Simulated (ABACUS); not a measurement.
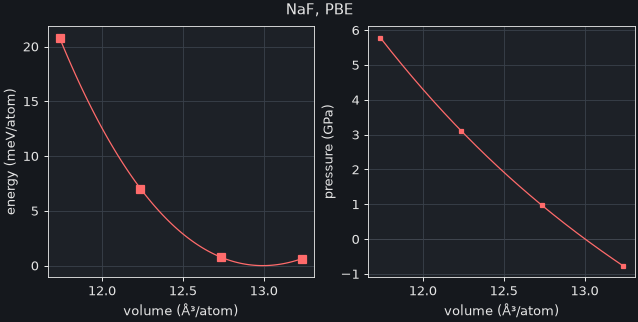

The plot gives the computed energy and pressure against volume for NaF, space group Fm-3m (No. 225).

Cell as given: a = 3.281 Å, b = 3.281 Å, c = 3.281 Å, α = 60.00°, β = 60.00°, γ = 60.00°; 2 atoms.

Method: DFT in plane waves or numerical atomic orbitals with pseudopotentials, no spin polarisation; energies at scaled volumes of the given cell, shape and fractions fixed, counted from the fit's minimum, third-order Birch-Murnaghan fit (ABACUS 3.10.1). Level: PBE.

- k mesh: 9×9×9
- occupations: Fermi–Dirac
- smearing width: 0.05 eV
- potentials: PseudoDojo NC SR 0.4.1 PBE standard
- wave cutoff: 1361 eV
- density cutoff: 5442 eV
- program settings: basis TZDP

Q: Give the fitted equation-of-state parameters.

A: A third-order Birch–Murnaghan fit gives V0 = 12.99 Å³/atom, B0 = 46.4 GPa and B′ = 4.0.

Q: How does the pressure vary with volume?

A: It falls from 5.78 GPa at volume 11.74 Å³/atom to −0.76 GPa at 13.24 Å³/atom, and changes sign near 13.02 Å³/atom.

Caveats: home made orbitals.

Time and hardware: 4 of the runs behind this (PBE equation of state; inputs of 2 atoms) needed 15 to 20 s of wall time each, on 4 MPI ranks of Intel Xeon Platinum 8488C (Sapphire Rapids). The hosts were shared with other jobs, which can slow a run.
